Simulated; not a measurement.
# Run report: LuGaAg, single-point calculation

The run: single-point calculation of LuGaAg (C2/m, 6 atoms in the cell). Method and program: DFT PBEsol, scalar-relativistic, plane waves, PAW, no spin polarisation.

The structure derives from a Materials Project entry. Figures and captions count atoms from 1; the log counts them from 0 in places.

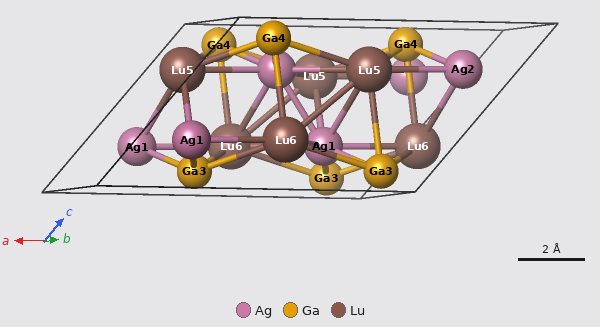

**Figure 1.** The input geometry (ball-and-stick view of the cell 2 times as large as that of the calculation, set on its symmetry axes, seen at an oblique angle; atoms are numbered from 1 in the order of the input). An atom can appear more than once, as a periodic image.

### Input
```yaml
crystal:
  lattice:
    - [5.23435027, -2.27240652, 0.0]
    - [5.23435027, 2.27240652, 0.0]
    - [-4.69241177, 0.0, 5.23791106]
  atoms:
    - { symbol: Ag, position: [0.826977, 0.826977, 0.278553] }
    - { symbol: Ag, position: [0.173023, 0.173023, 0.721447] }
    - { symbol: Ga, position: [0.159804, 0.159804, 0.117153] }
    - { symbol: Ga, position: [0.840196, 0.840196, 0.882847] }
    - { symbol: Lu, position: [0.462744, 0.462744, 0.709407] }
    - { symbol: Lu, position: [0.537256, 0.537256, 0.290593] }
basis:
  ecutwfc: 420
kpoints:
  mp_grid: { grid: [6, 6, 4] }
hamiltonian:
  xc: pbesol
scf:
  occupations: { method: gaussian, width: 0.1 }
output:
  forces: true
  stress: true
  eigenvalues: true
```

Command:
```bash
dft run input.yaml --threads 8 --pin off --max-ram 14336MiB --backend cpu --events-out ev --progress --plain --runs-dir out
```

### Log
```
Engine: dft, aarch64-unknown-linux-gnu
Pseudopotentials: kind: paw
Pseudopotential: Ag, paw, valence charge 19, recommended cutoff 420 eV (normal), Ag.paw
Pseudopotential: Ga, paw, valence charge 13, recommended cutoff 420 eV (normal), Ga.paw
Pseudopotential: Lu, paw, valence charge 25, recommended cutoff 420 eV (normal), Lu.paw
Functional definition: PBEsol
  exchange = pbesol_x
  correlation = pbesol_c
Crystal: 6 atoms, lattice volume = 124.605 Å³
Basis set: ecut = 420 eV, 2445 PW (Γ), exchange–correlation on 80×80×96 points (8 copies of the dense FFT grid, shifted against one another)
Bands: 69, of which v1, the nominal top of the filled ones, is band 57 counted from 1 (56 counted from 0)
Symmetry: 4 space group operations
Space group: C2/m (ITA 12), of the structure as read, at distance tolerance 5.0e-5 Å
k-points: 47 of 144
Non-local potential: Ag, projectors of the file, l = 0: 3, l = 1: 2, l = 2: 2, l = 3: 1
Non-local potential: Ga, projectors of the file, l = 0: 2, l = 1: 2, l = 2: 3, l = 3: 1
Non-local potential: Lu, projectors of the file, l = 0: 3, l = 1: 2, l = 2: 2, l = 3: 3
PAW form: soft (Blöchl's): semilocal exchange-correlation on the pseudo side does not see the compensation charge
PAW frozen core: Ag, regenerated for the run's functional, and the local potential with it (the file was generated under x = pbe(κ = 0.804, μ = 0.2195149727645171), c = pbe(β = 0.06672455060314922))
PAW frozen core: Ga, regenerated for the run's functional, and the local potential with it (the file was generated under x = pbe(κ = 0.804, μ = 0.2195149727645171), c = pbe(β = 0.06672455060314922))
PAW frozen core: Lu, regenerated for the run's functional, and the local potential with it (the file was generated under x = pbe(κ = 0.804, μ = 0.2195149727645171), c = pbe(β = 0.06672455060314922))
PAW one-centre angular grid: Ag, 590 points (default); XC on 64 Gauss nodes
PAW one-centre angular grid: Ga, 590 points (default); XC on 64 Gauss nodes
PAW one-centre angular grid: Lu, 590 points (default); XC on 64 Gauss nodes
Initial density: superposition of atomic densities (neutral atoms: chi_scale 0, normalization atom), corrected by the library's trained network
Initial wavefunctions: pseudopotential atomic-orbital guess
Functional: x = pbesol(κ = 0.804, μ = 0.12345679012345678), c = pbesol(β = 0.046)
SCF iter   1: F=—  HF=-51756.605076 eV  |F-HF|=—  |Δ(HF+E_count)|=         —  Δρ=5.87e-3  dr2=4.19e-2  ethr=1.77e-3  ⟨swp⟩=5.7  Hψ=14178  notcnv=0  defer=15
preconditioner: auto → Kerker (q_TF=auto, 2.688 Å⁻¹)  [metal: Δε(μ)=0.039 eV  Ē_g=12.931 eV  σ=0.100 eV  W_gap=0.22  n_scr=40 (ndim 8)  ℏωp=32.3 eV  f_vac=0.000  D(μ)=3.22/eV (n_scr^D=16)]
SCF iter   2: F=—  HF=-51756.594612 eV  |F-HF|=—  |Δ(HF+E_count)|=   1.05e-2  Δρ=1.80e-3  dr2=5.61e-3  ethr=3.68e-5  ⟨swp⟩=2.0  Hψ=6528  notcnv=0  defer=43
SCF iter   3: F=—  HF=-51756.593896 eV  |F-HF|=—  |Δ(HF+E_count)|=   7.16e-4  Δρ=1.08e-3  dr2=2.77e-3  ethr=4.92e-6  ⟨swp⟩=2.0  Hψ=4426  notcnv=0  defer=43
SCF iter   4: F=—  HF=-51756.593561 eV  |F-HF|=—  |Δ(HF+E_count)|=   3.35e-4  Δρ=5.98e-4  dr2=9.23e-4  ethr=2.43e-6  ⟨swp⟩=2.0  Hψ=4685  notcnv=0  defer=43
SCF iter   5: F=—  HF=-51756.593266 eV  |F-HF|=—  |Δ(HF+E_count)|=   2.94e-4  Δρ=2.52e-4  dr2=8.96e-5  ethr=8.09e-7  ⟨swp⟩=2.8  Hψ=6377  notcnv=0  defer=43
SCF iter   6: F=—  HF=-51756.593410 eV  |F-HF|=—  |Δ(HF+E_count)|=   1.43e-4  Δρ=1.09e-4  dr2=2.60e-5  ethr=7.86e-8  ⟨swp⟩=2.0  Hψ=5654  notcnv=0  defer=43
SCF iter   7: F=—  HF=-51756.593402 eV  |F-HF|=—  |Δ(HF+E_count)|=   7.32e-6  Δρ=3.72e-5  dr2=2.41e-6  ethr=2.28e-8  ⟨swp⟩=2.0  Hψ=5282  notcnv=0  defer=43
SCF iter   8: F=—  HF=-51756.593402 eV  |F-HF|=—  |Δ(HF+E_count)|=   2.70e-7  Δρ=2.26e-5  dr2=4.07e-7  ethr=2.12e-9  ⟨swp⟩=3.0  Hψ=6642  notcnv=0  defer=43
SCF iter   9: F=-51756.593402 eV  HF=-51756.593402 eV  |F-HF|=7.37e-8  |Δ(HF+E_count)|=   1.69e-7  Δρ=6.41e-6  dr2=5.52e-8  ethr=8.77e-11  ⟨swp⟩=12.3  Hψ=21936  notcnv=0
SCF 1 converged in 9 iterations: F = -51756.593402 eV  dr2 = 5.52e-8
  greatest PAW one-centre occupation: 1.001 electrons in one spin orbital (limit 2), on the Ag atom at site 1 (counted from 0), in its partial waves of l = 0
SCF converged after 9 iterations
Free energy (F): -51756.593402 eV
Harris-Foulkes:  -51756.593402 eV  (|F-HF|=7.37e-8)
Internal energy: -51756.577179 eV  (E = F + TS)
E sigma→0 (E₀):  -51756.585290 eV
Entropy (-TS):   -0.016223 eV (-2.704 meV/atom)
Fermi energy:    14.087996 eV
--- Per-component energies (eV) ---
  E_band       = -569.841374
  E_kinetic    = 2117.694340
  E_local      = -21479.559025  (includes V_loc(G=0)·N_el)
  E_nonlocal   = 2171.963942
  E_hartree    = 9326.169442
  E_xc         = -938.329161
  E_vxc        = -1101.112649  (∫ρ·V_xc dr)
  E_paw        = -26070.008838  (= ΣΔE_a)
  E_vpaw       = -931.159124  (= ΣTr[D̂ρ^β])
  E_aug_tail   = 0.000409  (compensation charges beyond the density's cutoff)
  E_ewald      = -16889.264057
  E_core_change = 4.755769  (= ΣΔE_core)
  E_smearing   = -0.016223  (= −TS)
  E_closure    = -0.000000  (closes the sum)
  Σ components = -51756.593402   (vs F -51756.593402, Δ=0.00e0)
--- Forces (eV/Å), atoms counted from 1 ---
  atom   1  Ag    -0.02335494     0.00000000    -0.02184641
  atom   2  Ag     0.02335494    -0.00000000     0.02184641
  atom   3  Ga     0.05292759    -0.00000000     0.02830714
  atom   4  Ga    -0.05292759     0.00000000    -0.02830714
  atom   5  Lu     0.09810151     0.00000000     0.01156716
  atom   6  Lu    -0.09810151    -0.00000000    -0.01156716
  max |Σ_I F_I| component: 5.20e-18 eV/Å
--- Stress (GPa, compression-positive) ---
       -4.982274       0.000000      -0.173865
        0.000000      -6.076685       0.000000
       -0.173865       0.000000      -5.033062
  P = ⅓ Tr σ = -5.3640 GPa (-53.640 kbar)
--- Band table (eV; the first three rows and the last of 47) ---
  k-point 0: bands = ["-78.3816", "-78.3768", "-42.4635", "-42.4561", "-41.8864", "-41.8833", "-41.8782", "-41.8532", "-41.8209", "-41.7953", "-13.2153", "-13.1410", "-13.1197", "-13.0997", "-13.0938", "-13.0291", "-0.5158", "-0.4176", "-0.4072", "-0.3546", "-0.3476", "-0.3324", "-0.3124", "-0.2701", "-0.2626", "-0.2003", "5.1010", "7.6523", "8.5217", "8.5719", "8.5943", "8.7525", "8.7562", "8.7586", "8.7628", "8.7649", "8.7752", "8.7881", "8.7882", "8.8066", "8.8079", "8.8160", "8.8449", "8.8895", "8.9552", "8.9730", "9.1017", "9.3039", "9.3832", "9.4065", "9.4980", "10.4886", "11.2914", "12.8076", "12.8372", "13.0029", "13.5123", "14.0587", "14.6231", "15.6973", "16.6968", "17.2332", "17.5603", "17.8866", "18.1776", "18.8594", "18.9178", "19.3670", "19.7888"]
  k-point 1: bands = ["-78.3816", "-78.3769", "-42.4626", "-42.4572", "-41.8864", "-41.8836", "-41.8779", "-41.8532", "-41.8202", "-41.7957", "-13.1925", "-13.1431", "-13.1175", "-13.1013", "-13.0921", "-13.0550", "-0.5155", "-0.4153", "-0.4080", "-0.3551", "-0.3481", "-0.3335", "-0.3137", "-0.2706", "-0.2628", "-0.2004", "5.4068", "7.5375", "8.4483", "8.5446", "8.6091", "8.7261", "8.7365", "8.7582", "8.7610", "8.7667", "8.7829", "8.7848", "8.7929", "8.7977", "8.8030", "8.8098", "8.8197", "8.8989", "8.9054", "8.9366", "9.1322", "9.1589", "9.3264", "9.5270", "9.6224", "10.0222", "11.2764", "12.2494", "13.1500", "13.6152", "13.8074", "14.2136", "14.5739", "16.1367", "16.3693", "16.9031", "16.9569", "17.5174", "17.7246", "18.7277", "19.2370", "19.6508", "19.8721"]
  k-point 2: bands = ["-78.3816", "-78.3769", "-42.4612", "-42.4589", "-41.8863", "-41.8839", "-41.8775", "-41.8533", "-41.8195", "-41.7962", "-13.1623", "-13.1305", "-13.1174", "-13.1024", "-13.1010", "-13.0908", "-0.5152", "-0.4128", "-0.4088", "-0.3558", "-0.3486", "-0.3346", "-0.3150", "-0.2711", "-0.2629", "-0.2005", "5.8497", "7.2775", "8.4587", "8.5191", "8.5200", "8.6586", "8.7292", "8.7364", "8.7507", "8.7704", "8.7865", "8.7912", "8.7963", "8.7965", "8.8019", "8.8040", "8.8070", "8.8379", "8.9098", "8.9113", "9.0745", "9.1580", "9.2547", "9.5049", "9.6152", "9.8000", "11.7852", "11.8958", "13.3866", "13.5472", "13.9607", "14.5075", "14.6216", "15.6335", "15.6429", "17.1504", "17.4999", "17.7893", "17.8232", "18.8595", "18.9872", "19.5088", "19.7876"]
  k-point 46: bands = ["-78.3816", "-78.3768", "-42.4607", "-42.4604", "-41.8860", "-41.8833", "-41.8782", "-41.8521", "-41.8208", "-41.7953", "-13.1534", "-13.1524", "-13.1063", "-13.1039", "-13.1004", "-13.0889", "-0.5216", "-0.4239", "-0.4154", "-0.3574", "-0.3333", "-0.3289", "-0.3258", "-0.2617", "-0.2560", "-0.1984", "6.1348", "6.7216", "8.5331", "8.6018", "8.6739", "8.7514", "8.7689", "8.7727", "8.7819", "8.7869", "8.7877", "8.7904", "8.7917", "8.7951", "8.7965", "8.8003", "8.8010", "8.8728", "8.8830", "8.9667", "9.0562", "9.0600", "9.1889", "9.3286", "9.4080", "9.5212", "11.7271", "12.6355", "13.2611", "13.5385", "14.1913", "14.6729", "15.1552", "15.4071", "16.4650", "17.0492", "17.3051", "18.1283", "18.2374", "18.4382", "18.6289", "18.9972", "19.3155"]
```

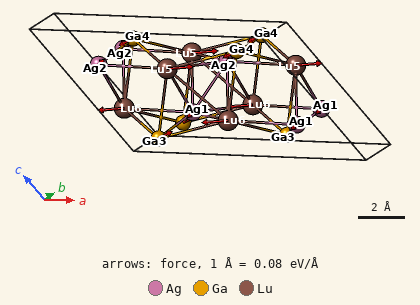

**Figure 2.** Forces on the atoms as red arrows (ball-and-stick view of the cell 2 times as large as that of the calculation, set on its symmetry axes, seen at an oblique angle; atoms are numbered from 1 in the order of the input). The largest act on Lu5, Lu6 (0.10 eV/Å); Ga3, Ga4 (0.06 eV/Å); Ag1, Ag2 (0.03 eV/Å). The geometry is not a stationary point of this energy.

### Results in brief

```csv
quantity,value
outcome,converged
space group (tolerance 0.01 Å),C2/m (12)
electrons treated,114
free energy,−51756.5934 eV
Fermi energy,14.088 eV
gap on the k-point mesh,none (metallic)
pressure,−5.36 GPa
largest force (length of the vector),0.099 eV/Å
hardware,"8 threads of Arm Neoverse V1, 24 GiB of memory available, shared host"
wall time,4.4 s (CPU time 32 s)
peak memory,0.89 GiB
```

### Notes

The cell is under a tension of 5.4 GPa at this level, so it is not at its equilibrium volume.
